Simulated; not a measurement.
Run report: HF, geometry relaxation

- system: HF
- method: RKS PBE0-D4/def2-TZVP

Figures and captions count atoms from 1; the log counts them from 0 in places.

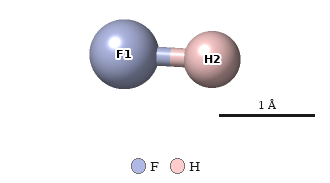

The structure as given in the input (ball-and-stick view, seen at a tilt; atoms are numbered from 1 in the order of the input). Bond lengths as drawn: F–H 0.93 Å.

### Results in brief

```json
{"quantity": "outcome", "value": "converged"}
{"quantity": "total energy", "value": "−2731.8032 eV"}
{"quantity": "mean-field energy", "value": "−2731.8017 eV"}
{"quantity": "dispersion energy", "value": "−0.0015 eV"}
{"quantity": "SCF solution under orbital rotations", "value": "stable"}
{"quantity": "largest force (length of the vector) at the end", "value": "0.006 eV/Å"}
{"quantity": "dipole moment", "value": "1.93 D"}
{"quantity": "hardware", "value": "8 threads of Intel Xeon, 31 GiB of memory available, shared host"}
{"quantity": "peak memory", "value": "0.47 GiB"}
```

### Input file
```yaml
crystal:
  periodic: [false, false, false]
  atoms:
    - {symbol: F, position_ang: [-0.496448, -2.119318, -0.662642]}
    - {symbol: H, position_ang: [-1.067739, -1.384547, -0.734398]}
basis:
  gaussian: {orbitals: def2-TZVP}
hamiltonian: {xc: pbe0, dispersion: d4}
relax: {f_tol: 0.005, max_steps: 200}
```

Launched with:
```bash
dft run in.yaml --threads 8 --pin off --events-out ev --progress --plain --max-ram 19148MiB
```

### Log
```
Functional definition: PBE0
  name "PBE0"
  cite "Adamo & Barone, J. Chem. Phys. 110, 6158 (1999) doi:10.1063/1.478522"
  cite "Perdew, Burke & Ernzerhof, Phys. Rev. Lett. 77, 3865 (1996) doi:10.1103/PhysRevLett.77.3865"
  parent pbe
  parameter a = 0.25
  parameter kappa = 0.804
  parameter beta = 0.06672455060314922
  exchange = (1 - a)*pbe_x(kappa = kappa, mu = beta*pi^2/3) + a*exact_x
  correlation = pbe_c(beta = beta)
200 factors; their error is unknown
mean field evaluation 1: about -2730.4156 eV, gradient 3.1e1 eV
mean field evaluation 2: about -2729.1093 eV, gradient 4.6e1 eV
mean field evaluation 4: about -2731.7837 eV, gradient 1.3e-1 eV
mean field evaluation 8: about -2731.7964 eV, gradient 1.1e-2 eV
mean field -2731.79638658 eV, -100.3916655287 hartree, gradient 6.9e-6 eV, S^2 0.000000; 0 other end points of the search recorded, 0 dependent functions left out
the calculation of the forces begins
reference -2731.79639521 eV, -100.3916658460 hartree; 5, 5 occupied and 32, 32 virtual orbitals, 200 factors
relax step   1: F+E_penalty+E_count = -2731.79790428 eV  Δ(F+E_penalty+E_count) = +0.000e0 eV  max|allowed force component| = 6.118e-1 eV/Å  Δτ_max = 0.0000 Å  (21 SCF iters, accepted)
these checks for a lower state are left out or cut short: starts, cluster_reference, orbital_swaps, neighbouring_geometries, increment
200 factors; their error is unknown
mean field evaluation 16: about -2731.7888 eV, gradient 1.2e-3 eV
mean field -2731.80146266 eV, -100.3918520711 hartree, gradient 2.5e-5 eV, S^2 0.000000; 0 other end points of the search recorded, 0 dependent functions left out
the calculation of the forces begins
reference -2731.80147114 eV, -100.3918523827 hartree; 5, 5 occupied and 32, 32 virtual orbitals, 200 factors
relax step   2: F+E_penalty+E_count = -2731.80297687 eV  Δ(F+E_penalty+E_count) = -5.073e-3 eV  max|allowed force component| = 1.324e-1 eV/Å  Δτ_max = 0.0053 Å  (25 SCF iters, accepted)
these checks for a lower state are left out or cut short: starts, cluster_reference, orbital_swaps, neighbouring_geometries, increment
200 factors; their error is unknown
mean field -2731.80169970 eV, -100.3918607824 hartree, gradient 2.5e-5 eV, S^2 0.000000; 0 other end points of the search recorded, 0 dependent functions left out
the calculation of the forces begins
reference -2731.80170814 eV, -100.3918610924 hartree; 5, 5 occupied and 32, 32 virtual orbitals, 200 factors
relax step   3: F+E_penalty+E_count = -2731.80321297 eV  Δ(F+E_penalty+E_count) = -2.361e-4 eV  max|allowed force component| = 4.717e-3 eV/Å  Δτ_max = 0.0014 Å  (25 SCF iters, accepted)
200 factors; their error is unknown
mean field evaluation 32: about -2731.7890 eV, gradient 2.0e-5 eV
```

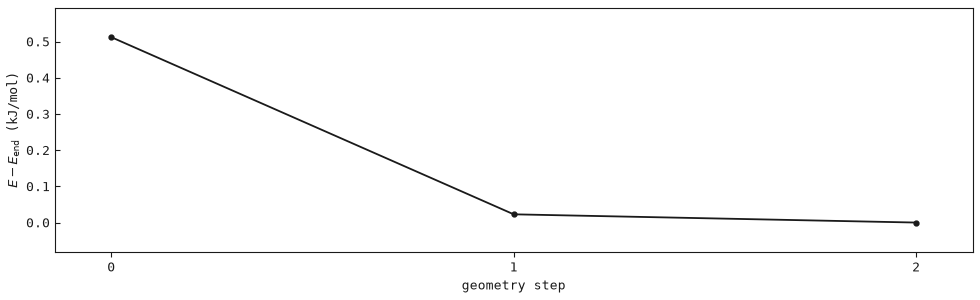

Progress of the relaxation, step by step (the first geometry is step 0 here and step 1 in the log). Over 2 geometry steps the energy falls by 0.51 kJ/mol. Largest force component: 0.61 eV/Å at the start, 0.0047 eV/Å at the end. The largest moves after the best rigid fit, 0.007 Å, are those of F1 and H2. By element the largest moves are F 0.007 Å, H 0.007 Å. Among the contacts that change: F1–H2 0.933 → 0.920 Å. (Atoms are counted from 1 in the order of the input.)

```
mean field -2731.80169970 eV, -100.3918607824 hartree, gradient 2.5e-5 eV, S^2 0.000000; 1 other end points of the search recorded, 0 dependent functions left out
the calculation of the forces begins
reference -2731.80170814 eV, -100.3918610924 hartree; 5, 5 occupied and 32, 32 virtual orbitals, 200 factors
Total energy: -2731.80322140 eV, -100.3919167038 hartree
Atom 0 at    -0.500591    -2.113989    -0.663162 Å, force     0.003668    -0.004717     0.000461 eV/Å
Atom 1 at    -1.063596    -1.389876    -0.733878 Å, force    -0.003668     0.004717    -0.000461 eV/Å
Dipole moment:    -0.245281     0.315471    -0.030808 e Å
```

### Trajectory as extended XYZ (Å, eV, eV/Å), 3 frames, from step=1 to step=3
```
2
Properties=species:S:1:pos:R:3:forces:R:3 step=1 energy=-2731.79790
F    -0.4964   -2.1193   -0.6626   -0.4757   0.6118  -0.0598
H    -1.0677   -1.3845   -0.7344    0.4757  -0.6118   0.0598
2
Properties=species:S:1:pos:R:3:forces:R:3 step=2 energy=-2731.80298
F    -0.4997   -2.1151   -0.6631   -0.1030   0.1324  -0.0129
H    -1.0645   -1.3887   -0.7340    0.1030  -0.1324   0.0129
2
Properties=species:S:1:pos:R:3:forces:R:3 step=3 energy=-2731.80321
F    -0.5006   -2.1140   -0.6632    0.0037  -0.0047   0.0005
H    -1.0636   -1.3899   -0.7339   -0.0037   0.0047  -0.0005
```

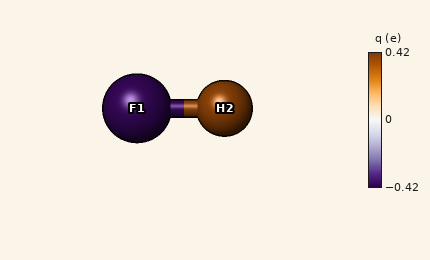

Mulliken charges, as the colour of each atom (ball-and-stick view, seen on its broad side; atoms are numbered from 1 in the order of the input; Mulliken charges depend strongly on the basis). By element: F −0.40 and H +0.40 e.

Timing: the PBE0-D4/def2-TZVP relaxation behind this (2 atoms in its input) took 0.3 s of wall time on 8 threads of Intel Xeon 6975P-C. The machine was shared with other jobs. The program was a development build.
